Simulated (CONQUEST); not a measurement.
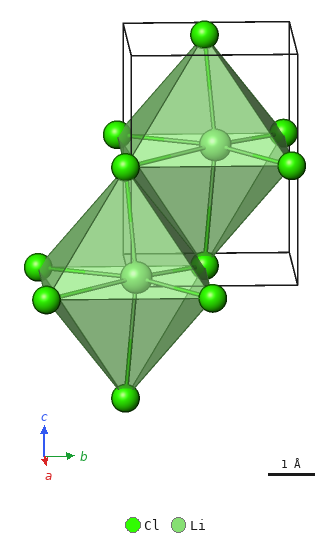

**Figure 1.** The input geometry (polyhedral view of the cell of the calculation, seen at an oblique angle; polyhedra are completed across the faces of the cell).

Converge calculation of LiCl

System: LiCl (4 atoms in the cell).
Method: Kohn-Sham DFT of a periodic cell, LDA, PseudoDojo NC LDA, no spin polarisation (CONQUEST 1.3).

The structure derives from an entry of the Crystallography Open Database. It belongs to a series of runs on one base structure; here: scf_tolerance = 1e-08.

### Input
```
IO.Title LiCl
IO.Coordinates coords.dat
IO.FractionalAtomicCoords T
IO.Iprint 2
IO.Iprint_init 1
General.NumberOfSpecies 2
General.PseudopotentialType hamann
AtomMove.TypeOfRun static
AtomMove.FullStress T
Grid.GridCutoff 120
DM.SolutionMethod diagon
Diag.MPMesh T
Diag.GammaCentred T
Diag.MPMeshX 5
Diag.MPMeshY 5
Diag.MPMeshZ 4
Diag.kT 0.00183747
minE.SCTolerance 1e-08
SC.MaxIters 100
IO.AtomChargeOutput T
%block ChemicalSpeciesLabel
1 35.450 Cl
2 6.940 Li
%endblock
```

Launch command:
```bash
OMP_NUM_THREADS=1 Conquest
```

### Output
```
Simulation cell dimensions:     6.8543 a0 x     6.8543 a0 x     9.6934 a0

      Atomic coordinates (a0)
         Atom         X         Y         Z  Species
            1    0.1524    6.6051    5.0441        1
            2    3.5796    3.1779    0.1974        1
            3    3.2947    3.6382    5.2066        2
            4    6.7218    0.2111    0.3599        2

         Monkhorst-Pack mesh:   5 x   5 x   4 gamma-centred
        This calculation includes non-local pseudopotentials,
         with a maximum core radius of     10.20098956

    Job title: LiCl
    Job to be run: static calculation

    Ground state search:
      Support functions represented with PAO basis
      1:1 PAO to SF mapping
      Non-spin-polarised electrons
      Solving for the K matrix using diagonalisation
      Using Fermi-Dirac smearing

    Integration grid size:     36 x   36 x   48

    Integration grid spacing:  0.190 a0 x 0.190 a0 x 0.202 a0

    Number of species:  2
    --------------------------------------------------------
    |   #  mass (au)  Charge (e)  SF Rad (a0)  NSF  Label  |
    --------------------------------------------------------
    |   1     35.450       7.000        5.856   13  Cl     |
    |   2      6.940       3.000       10.501    6  Li     |
    --------------------------------------------------------
          SCF tolerance:                 0.00000001
          SCF iterations:               100

    LibXC version:  6. 2. 2
    Using the LDA functional Slater exchange
    Using the LDA functional Perdew & Wang

           radial cut-off to be used is taken to be max PAO cut-off radius for this species:    5.590663

           greatest ang. mom. for making density from PAOs:  2

           radial cut-off to be used is taken to be max PAO cut-off radius for this species:   10.200990

           greatest ang. mom. for making density from PAOs:  1
    Minimum blocs/proc is      972. Maximum blocs/proc is      972
    set_atom_dens: In set_atomic_density, electrons :      20.000000000000
 matrix_size & matrix_size_padH =           38          38

    Screened ion int: energy:     -31.690737174750 Ha

    new_SC_potl: Starting.  Tolerance:  0.10000E-07

    PulayMixSC: Starting Pulay mixing, A_up =  0.500 A_dn =  0.500
    PulayMixSC: Spin non-polarised calculation.
          Harris-Foulkes Energy            :       -47.290793624586655 Ha
          (TS=0 as O(N) or entropic contribution is negligible)
          DFT Total Energy                 :       -47.286010205869097 Ha
          Total number of electrons        :        20.000000000000110
    PulayMixSC: Pulay iteration     1 residual:              0.18990E-02
          Harris-Foulkes Energy            :       -47.288203751559593 Ha
          (TS=0 as O(N) or entropic contribution is negligible)
          DFT Total Energy                 :       -47.288047958745111 Ha
          Total number of electrons        :        20.000001101188239
    PulayMixSC: Pulay iteration     2 residual:              0.80537E-03
          Harris-Foulkes Energy            :       -47.288077893360288 Ha
          (TS=0 as O(N) or entropic contribution is negligible)
          DFT Total Energy                 :       -47.288059791942999 Ha
          Total number of electrons        :        20.000001186999654
    PulayMixSC: Pulay iteration     3 residual:              0.30514E-03
          Harris-Foulkes Energy            :       -47.288061509033383 Ha
          (TS=0 as O(N) or entropic contribution is negligible)
          DFT Total Energy                 :       -47.288061508504349 Ha
          Total number of electrons        :        20.000001372530917
    PulayMixSC: Pulay iteration     4 residual:              0.18740E-04
          Harris-Foulkes Energy            :       -47.288061513262903 Ha
          (TS=0 as O(N) or entropic contribution is negligible)
          DFT Total Energy                 :       -47.288061511845271 Ha
          Total number of electrons        :        20.000001481611989
    PulayMixSC: Pulay iteration     5 residual:              0.30683E-05
          Harris-Foulkes Energy            :       -47.288061512313156 Ha
          (TS=0 as O(N) or entropic contribution is negligible)
          DFT Total Energy                 :       -47.288061512300544 Ha
          Total number of electrons        :        20.000001504133156
    PulayMixSC: Pulay iteration     6 residual:              0.15611E-06
          Harris-Foulkes Energy            :       -47.288061512304715 Ha
          (TS=0 as O(N) or entropic contribution is negligible)
          DFT Total Energy                 :       -47.288061512303429 Ha
          Total number of electrons        :        20.000001505992508
    PulayMixSC: Pulay iteration     7 residual:              0.60786E-07
          Harris-Foulkes Energy            :       -47.288061512303742 Ha
          (TS=0 as O(N) or entropic contribution is negligible)
          DFT Total Energy                 :       -47.288061512303628 Ha
          Total number of electrons        :        20.000001507331994
    PulayMixSC: Pulay iteration     8 residual:              0.24640E-08
    PulayMixSC: Reached SCF tolerance of  0.24640E-08 after      8 iterations
      | Number of electrons      =        20.000002
      |* band energy as 2Tr[K.H] =       -15.486609283031614 Ha
      |  screened ion-ion energy =       -31.690737174750275 Ha
      |  Ha correction           =        -0.079263914016877 Ha
      |  XC correction           =        -0.031451140361748 Ha
      |* Harris-Foulkes energy   =       -47.288061512303742 Ha
      |* DFT total energy        =       -47.288061512303628 Ha
      |  estimated accuracy      =        -0.000000000000114 Ha

    force: Forces on atoms (Ha/a0)
    force:  Atom   X              Y              Z
    force:     1  -0.0049316268   0.0063700410   0.0012716230
    force:     2  -0.0049316268   0.0063700410   0.0012716230
    force:     3   0.0049783041  -0.0063109049  -0.0012647096
    force:     4   0.0049783041  -0.0063109049  -0.0012647096

    force: Maximum force :        0.00637004(Ha/a0) on atom         2 in y direction
    force: Force Residual:        0.00814635 Ha/a0
    force: Total stress:          1.02917842     1.86906527    -0.10486437 GPa
                             1.86906527     1.28744216     0.12324163
                            -0.10486437     0.12324163     2.83554364
    force: Average pressure:     -1.71738807 GPa

    force: Finished force
    get_E_and_F: Change in energy during last step of electronic optimisation:  0.97344E-12

    BIBLIOGRAPHY: Please consider citing the following references in the conquest.bib file

    CONQUEST:         Bowler2002pt, Miyazaki2004, Nakata2020
    Basis:            Bowler2019
    DM:               Bowler:2006xr
    Pseudopotentials: Hamann2013, Bowler2019
    XC references from LibXC:
      P. A. M. Dirac.,  Math. Proc. Cambridge Philos. Soc. 26, 376 (1930)
```

### File coords.dat
```
    6.8542870767     0.0000000000     0.0000000000
    0.0000000000     6.8542870767     0.0000000000
    0.0000000000     0.0000000000     9.6934257453
4
  0.0222375000   0.9636415000   0.5203655000 1 T T T
  0.5222375000   0.4636415000   0.0203655000 1 T T T
  0.4806760000   0.5307930000   0.5371290000 2 T T T
  0.9806760000   0.0307930000   0.0371290000 2 T T T
```

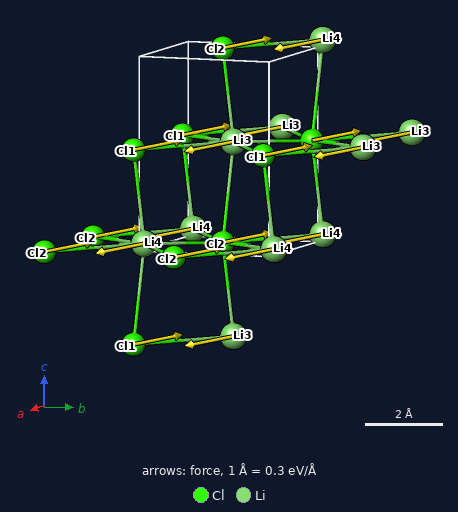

**Figure 2.** Forces on the atoms as yellow arrows (ball-and-stick view of the cell of the calculation, seen slightly off an axis; bonded neighbours outside the cell are drawn too; atoms are numbered from 1 in the order of the input). The largest act on Cl1, Cl2 (0.42 eV/Å); Li3, Li4 (0.42 eV/Å). The geometry is not a stationary point of this energy.

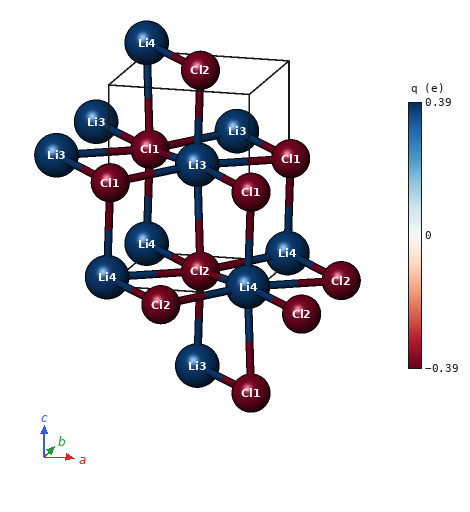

**Figure 3.** Mulliken charges, as the colour of each atom (ball-and-stick view of the cell of the calculation, seen slightly off an axis; bonded neighbours outside the cell are drawn too; atoms are numbered from 1 in the order of the input). By element: Cl −0.37 and Li +0.37 e.

### Key numbers

| quantity | value |
| --- | --- |
| outcome | converged |
| space group (tolerance 0.01 Å) | P1 (1) |
| electrons treated | 20 |
| free energy | −1286.7737 eV |
| Fermi energy of the self-consistent step | −6.639 eV |
| gap on the k-point mesh | 6.13 eV |
| pressure | −1.72 GPa |
| largest force (length of the vector) | 0.419 eV/Å |
| hardware | 1 thread of INTEL XEON PLATINUM @ 2.30GHz (Emerald Rapids), 24 GiB of memory available, shared host |
| wall time | 27 s |
| peak memory | 0.47 GiB |
